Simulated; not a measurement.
# GeH4O2Si: a spread of methods and bases, part 2 of 2

Gaussian basis; the settings change from run to run. The steps go on from the part before.

## 7. PBE0-DH/def2-SVPD

This run has charge +1, multiplicity 2, a grid of angular degree 11.

in.yaml

```yaml
crystal:
  periodic: [false, false, false]
  atoms:
    - {symbol: O, position_ang: [1.410104, 2.505284, 0.149521]}
    - {symbol: Ge, position_ang: [1.623931, 0.902554, -0.581403]}
    - {symbol: O, position_ang: [0.084268, 0.200244, 0.030999]}
    - {symbol: Si, position_ang: [-0.715142, -1.229096, -0.056639]}
    - {symbol: H, position_ang: [0.587200, 2.577255, 0.646618]}
    - {symbol: H, position_ang: [-2.045951, -1.017967, -0.682473]}
    - {symbol: H, position_ang: [0.048560, -2.214682, -0.872720]}
    - {symbol: H, position_ang: [-0.900770, -1.780793, 1.310296]}
basis:
  gaussian: {orbitals: def2-SVPD, final_grid: {core_spheres: 5, valence_spheres: 4, degree: 11}}
total_charge: 1
magnetization: {spin_polarized: true, initial_magnetization: 1}
hamiltonian: {xc: {name: PBE0-DH}}
output: {forces: true}
```

Started as:

```bash
dft run in.yaml --threads 4 --pin off --events-out ev --progress --plain --max-ram 10444MiB
```

Standard output (excerpt; [...] marks lines left out):

```text
Functional definition: PBE0-DH
  name "PBE0-DH"
  cite "Brémond & Adamo, J. Chem. Phys. 135, 024106 (2011) doi:10.1063/1.3604569"
  cite "Perdew, Burke & Ernzerhof, Phys. Rev. Lett. 77, 3865 (1996) doi:10.1103/PhysRevLett.77.3865"
[...]
1355 factors; integrals over basis functions are off by at most 1.1e-3 eV
[...]
mean field -68512.93279695 eV, -2517.8038405540 hartree, gradient 4.8e-6 eV, S^2 0.766732; 6 other end points of the search recorded, 0 dependent functions left out
16 core orbitals not correlated: weight in the atoms' cores, before any rotation towards them, 1.000 or more for the frozen orbitals, at most 0.000 for the correlated occupied ones
reference -68512.93281507 eV, -2517.8038412199 hartree; 17, 16 occupied and 107, 108 virtual orbitals, 1355 factors
second order -23.89921866 eV of doubles, -0.00000000 eV of singles
[...]
Total energy: -68515.92021740 eV, -2517.9136262307 hartree
Atom 0 at     1.410104     2.505284     0.149521 Å, force     1.121859    -0.782729    -0.938353 eV/Å
Atom 1 at     1.623931     0.902554    -0.581403 Å, force    -1.954658     1.174440     1.563719 eV/Å
Atom 2 at     0.084268     0.200244     0.030999 Å, force     2.573780     1.747187    -0.807295 eV/Å
Atom 3 at    -0.715142    -1.229096    -0.056639 Å, force    -2.133626    -2.898405     0.122268 eV/Å
Atom 4 at     0.587200     2.577255     0.646618 Å, force    -0.284894     0.039014     0.177414 eV/Å
Atom 5 at    -2.045951    -1.017967    -0.682473 Å, force     0.219829     0.255627    -0.056867 eV/Å
Atom 6 at     0.048560    -2.214682    -0.872720 Å, force     0.216471     0.223864    -0.040399 eV/Å
Atom 7 at    -0.900770    -1.780793     1.310296 Å, force     0.241238     0.241004    -0.020488 eV/Å
Dipole moment:     0.185869    -0.174297    -0.172834 e Å
```

Run time: 15 s. Hardware: 4 threads of Arm Neoverse V1, shared host; peak memory 0.82 GiB.

Largest force 3.601 eV/Å, ⟨S²⟩ 0.767.

## 8. B97M-V/STO-3G

Changes to in.yaml since step 7:

```diff
@@ -12,6 +12,3 @@
 basis:
-  gaussian: {orbitals: def2-SVPD, final_grid: {core_spheres: 5, valence_spheres: 4, degree: 11}}
-total_charge: 1
-magnetization: {spin_polarized: true, initial_magnetization: 1}
-hamiltonian: {xc: {name: PBE0-DH}}
-output: {forces: true}
+  gaussian: {orbitals: STO-3G}
+hamiltonian: {xc: {name: B97M-V}}
```

Same command.

Standard output (excerpt; [...] marks lines left out):

```text
Functional definition: B97M-V
  name "B97M-V"
  cite "Mardirossian & Head-Gordon, J. Chem. Phys. 142, 074111 (2015) doi:10.1063/1.4907719"
  cite "Becke, J. Chem. Phys. 107, 8554 (1997) doi:10.1063/1.475007"
  cite "Vydrov & Van Voorhis, J. Chem. Phys. 133, 244103 (2010) doi:10.1063/1.3521275"
  # Of w^i u^j: cxij and so on, Table III.
[...]
  gx(w, u) = cx00 + cx01*u + cx02*u^2 + (cx10 + cx11*u)*w
  gss(w, u) = css00 + css02*u^2 + css10*w + (css32*w^3 + css42*w^4)*u^2
  gos(w, u) = cos00 + cos01*u + cos03*u^3 + cos10*w + cos32*w^3*u^2
[...]
      + integral(e_c_pw_mod_opposite_spin*gos(b97_w_opposite, b97_u_opposite)) + vv10(b, c)
476 factors; integrals over basis functions are off by at most 3.4e-5 eV
[...]
mean field -67749.87868392 eV, -2489.7621191168 hartree, gradient 1.3e-5 eV, S^2 0.000000; 0 other end points of the search recorded, 0 dependent functions left out
reference -67749.87871954 eV, -2489.7621204258 hartree; 33, 33 occupied and 8, 8 virtual orbitals, 476 factors
Total energy: -67749.87871954 eV, -2489.7621204258 hartree
```

Run time: 1.9 s. Hardware: 4 threads of Arm Neoverse V1, shared host.

## 9. r2SCANh/STO-3G

Set apart from the defaults: atoms shaken by 0.08 Å, D3(BJ) dispersion, relativity set to scalar.

in.yaml

```yaml
crystal:
  periodic: [false, false, false]
  atoms:
    - {symbol: O, position_ang: [1.435922, 2.499350, 0.119438]}
    - {symbol: Ge, position_ang: [1.509617, 0.984450, -0.618370]}
    - {symbol: O, position_ang: [0.157305, 0.234871, 0.116756]}
    - {symbol: Si, position_ang: [-0.701420, -1.325980, -0.184157]}
    - {symbol: H, position_ang: [0.545757, 2.604153, 0.679953]}
    - {symbol: H, position_ang: [-2.146540, -0.888233, -0.720541]}
    - {symbol: H, position_ang: [0.152777, -2.133569, -0.791105]}
    - {symbol: H, position_ang: [-0.878278, -1.745261, 1.323155]}
basis:
  gaussian: {orbitals: STO-3G}
hamiltonian: {xc: {name: r2SCANh}, dispersion: d3bj, pseudopotentials: {relativity: scalar}}
output: {forces: true}
```

Same command.

Standard output (excerpt; [...] marks lines left out):

```text
Warning: the engine holds no damping parameters fitted to this dispersion correction and functional, so the run takes those fitted to r2scanh beside the three-body term, which d3bj leaves out (hamiltonian.dispersion, under Limitations)
Functional definition: r2SCANh
  name "r2SCANh"
  cite "Bursch, Neugebauer, Ehlert & Grimme, J. Chem. Phys. 156, 134105 (2022) doi:10.1063/5.0086040"
  cite "Furness, Kaplan, Ning, Perdew & Sun, J. Phys. Chem. Lett. 11, 8208 (2020) doi:10.1021/acs.jpclett.0c02405"
  cite "Furness, Kaplan, Ning, Perdew & Sun, J. Phys. Chem. Lett. 11, 9248 (2020) doi:10.1021/acs.jpclett.0c03077"
  parent r2scan
[...]
478 factors; integrals over basis functions are off by at most 3.8e-5 eV
[...]
mean field -68226.99805717 eV, -2507.2959326807 hartree, gradient 5.2e-5 eV, S^2 0.000000; 0 other end points of the search recorded, 0 dependent functions left out
[...]
reference -68226.99806298 eV, -2507.2959328941 hartree; 33, 33 occupied and 8, 8 virtual orbitals, 478 factors
Total energy: -68227.04584596 eV, -2507.2976888864 hartree
Relativity: scalar
Atom 0 at     1.435922     2.499350     0.119438 Å, force    -1.936864    -0.620363     0.749244 eV/Å
Atom 1 at     1.509617     0.984450    -0.618370 Å, force    -0.832420    -1.019840     0.282263 eV/Å
Atom 2 at     0.157305     0.234871     0.116756 Å, force    -0.162023    -0.180657    -0.910912 eV/Å
Atom 3 at    -0.701420    -1.325980    -0.184157 Å, force    -3.277711     5.936655     5.077900 eV/Å
Atom 4 at     0.545757     2.604153     0.679953 Å, force     1.358056    -0.268617    -0.682554 eV/Å
Atom 5 at    -2.146540    -0.888233    -0.720541 Å, force     2.744654    -1.239811     0.477087 eV/Å
Atom 6 at     0.152777    -2.133569    -0.791105 Å, force     2.017370    -2.807628    -2.376219 eV/Å
Atom 7 at    -0.878278    -1.745261     1.323155 Å, force     0.088938     0.200261    -2.616808 eV/Å
Dipole moment:    -0.476446    -0.334331     0.030817 e Å
```

Run time: 1.1 s. Hardware: 4 threads of Arm Neoverse V1, shared host.

Largest force 8.472 eV/Å, dipole 2.80 D.

## 10. HSE06/pcseg-2

Set apart from the defaults: charge +1, multiplicity 2, restricted open-shell orbitals, a grid of angular degree 47, D3(BJ) dispersion, the search for lower states set to light.

in.yaml

```yaml
crystal:
  periodic: [false, false, false]
  atoms:
    - {symbol: O, position_ang: [1.410104, 2.505284, 0.149521]}
    - {symbol: Ge, position_ang: [1.623931, 0.902554, -0.581403]}
    - {symbol: O, position_ang: [0.084268, 0.200244, 0.030999]}
    - {symbol: Si, position_ang: [-0.715142, -1.229096, -0.056639]}
    - {symbol: H, position_ang: [0.587200, 2.577255, 0.646618]}
    - {symbol: H, position_ang: [-2.045951, -1.017967, -0.682473]}
    - {symbol: H, position_ang: [0.048560, -2.214682, -0.872720]}
    - {symbol: H, position_ang: [-0.900770, -1.780793, 1.310296]}
basis:
  gaussian: {orbitals: pcseg-2, final_grid: {core_spheres: 20, valence_spheres: 16, degree: 47}}
total_charge: 1
magnetization: {spin_polarized: false, initial_magnetization: 1}
hamiltonian: {xc: {name: HSE06}, dispersion: d3bj}
scf: {lower_state_search: light}
output: {forces: true}
```

Launched as before.

Standard output (excerpt; [...] marks lines left out):

```text
Functional definition: HSE06
  name "HSE06"
  cite "Heyd, Scuseria & Ernzerhof, J. Chem. Phys. 118, 8207 (2003) doi:10.1063/1.1564060"
  cite "Krukau, Vydrov, Izmaylov & Scuseria, J. Chem. Phys. 125, 224106 (2006) doi:10.1063/1.2404663"
  cite "Heyd & Scuseria, J. Chem. Phys. 120, 7274 (2004) doi:10.1063/1.1668634"
  cite "Ernzerhof & Perdew, J. Chem. Phys. 109, 3313 (1998) doi:10.1063/1.476928"
  cite "Perdew, Burke & Ernzerhof, Phys. Rev. Lett. 77, 3865 (1996) doi:10.1103/PhysRevLett.77.3865"
  parent pbe
[...]
  # The whole range is PBE's own exchange, as in plane waves. The composition of these papers is wPBEh.
[...]
1206 factors; their error is unknown
84 factors; integrals over basis functions are off by at most 9.3e-7 eV
[...]
mean field -68535.48848355 eV, -2518.6327467477 hartree, gradient 1.2e-5 eV, S^2 0.750000; 4 other end points of the search recorded, 0 dependent functions left out
[...]
reference -68535.48853716 eV, -2518.6327487179 hartree; 33, 32 occupied and 160, 161 virtual orbitals, 1206 factors
Total energy: -68535.60769545 eV, -2518.6371277044 hartree
Atom 0 at     1.410104     2.505284     0.149521 Å, force     0.924088    -0.648885    -0.774135 eV/Å
Atom 1 at     1.623931     0.902554    -0.581403 Å, force    -1.573421     1.191767     1.351744 eV/Å
Atom 2 at     0.084268     0.200244     0.030999 Å, force     1.798097     0.610743    -0.797037 eV/Å
Atom 3 at    -0.715142    -1.229096    -0.056639 Å, force    -1.657030    -1.553484     0.364677 eV/Å
Atom 4 at     0.587200     2.577255     0.646618 Å, force    -0.190394    -0.072827     0.081022 eV/Å
Atom 5 at    -2.045951    -1.017967    -0.682473 Å, force     0.201676     0.195039    -0.128174 eV/Å
Atom 6 at     0.048560    -2.214682    -0.872720 Å, force     0.228869     0.126944    -0.084659 eV/Å
Atom 7 at    -0.900770    -1.780793     1.310296 Å, force     0.268115     0.150703    -0.013437 eV/Å
Dipole moment:     0.061338    -0.278039    -0.141490 e Å
```

Wall time 14 s (4 threads of Arm Neoverse V1, shared host); peak memory 0.84 GiB.

Largest force 2.392 eV/Å.

## 11. The runs in one table

```
            level  charge  multiplicity               geometry  functions  energy (eV)     time
   B2PLYP/cc-pVDZ       0             1                 scaled         93   -68535.940    3.7 s
  PBE/aug-cc-pVTZ       0             1                 shaken        293   -68542.956    4.6 s
  RPA/aug-cc-pVTZ      -1             2   shaken, point charge        293   -68500.780  4.9 min
 rPW86-PBE/STO-3G       1             2                relaxed         41   -67784.330      7 s
  RPBE/cc-pVTZ-DK       0             1  relaxed, point charge        193   -69170.846    3.5 s
PBE0-DH/def2-SVPD       1             2                relaxed        140   -68515.920     15 s
    B97M-V/STO-3G       0             1                relaxed         41   -67749.879    1.9 s
   r2SCANh/STO-3G       0             1                 shaken         41   -68227.046    1.1 s
    HSE06/pcseg-2       1             2                relaxed        193   -68535.608     14 s
```

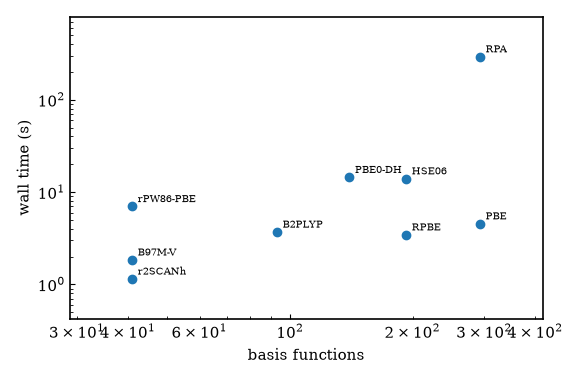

Wall time against the number of basis functions (shared host).

## 12. Outcome

What follows sums up all 2 parts.

| quantity | value |
| --- | --- |
| runs | 9 |
| quickest | r2SCANh/STO-3G, 1.1 s |
| slowest | RPA/aug-cc-pVTZ, 4.9 min |

The runs differ in state or geometry as well as level, so their energies can't be set against each other. Run time spans a factor of 256, from r2SCANh/STO-3G to RPA/aug-cc-pVTZ. The jobs differ in tasks and options as well as level.
